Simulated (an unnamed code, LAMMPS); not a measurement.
# Settings and their price: liquid 80SiO2-20Li2O (mol %) at 1800 K (75 atoms)

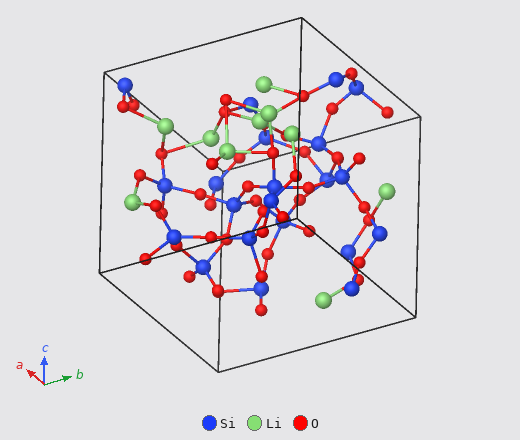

The cell (silicon blue, lithium green, oxygen red). Some periodic images of atoms are drawn too.

Density of this cell: 2.26 g/cm³. The cell holds 75 atoms: 20 Si, 10 Li and 45 O. Cell: a = 9.974 Å, b = 9.974 Å, c = 9.974 Å, α = 90.0°, β = 90.0°, γ = 90.0°. 75 atoms (20 Si, 10 Li, 45 O) placed at random at 2.26 g/cm³, melted at 4000 K for 10 ps at fixed volume with the Morse and Coulomb pair potential with partial charges (Pedone, Malavasi, Menziani, Cormack and Segre, J. Phys. Chem. B 110, 11780 (2006)). Snapshot at the end of a hold of 10 ps at 1800 K and fixed volume.

Geometry: as in the input.

Reference run: Kohn-Sham DFT, PBE, PAW (set soft_2), plane waves (unnamed code), cutoff 420 eV, Γ point, fermi-dirac smearing of 0.05 eV.

* r.m.s. force component: 2.865 eV/Å
* pressure: 6.542 GPa
* gap (highest filled to lowest empty level): 3.08 eV
* SCF cycles: 9
* time: 9.5 s on 4 threads of Intel Xeon 6975P-C (Granite Rapids), shared host

Variants, in no order:
A. functional PBEsol
B. functional r2SCAN (500 eV)
C. cutoff 300 eV
D. own harder PAW set (930 eV)
E. k-mesh 2×2×2

Q: Order the variants from the smallest to the largest r.m.s. change of the forces.

E, D, C, A, B.

| variant | Δ force, r.m.s. (meV/Å) | share of r.m.s. force (%) |
| --- | --- | --- |
| E. k-mesh 2×2×2 | 6.03 | 0.210 |
| D. own harder PAW set (930 eV) | 14.2 | 0.495 |
| C. cutoff 300 eV | 35.7 | 1.25 |
| A. functional PBEsol | 66.2 | 2.31 |
| B. functional r2SCAN (500 eV) | 158 | 5.52 |

[Hosts, paths, dates, database ids (printed as entryN), source tags and the programs' standing remarks are cut or masked in the printed files.]
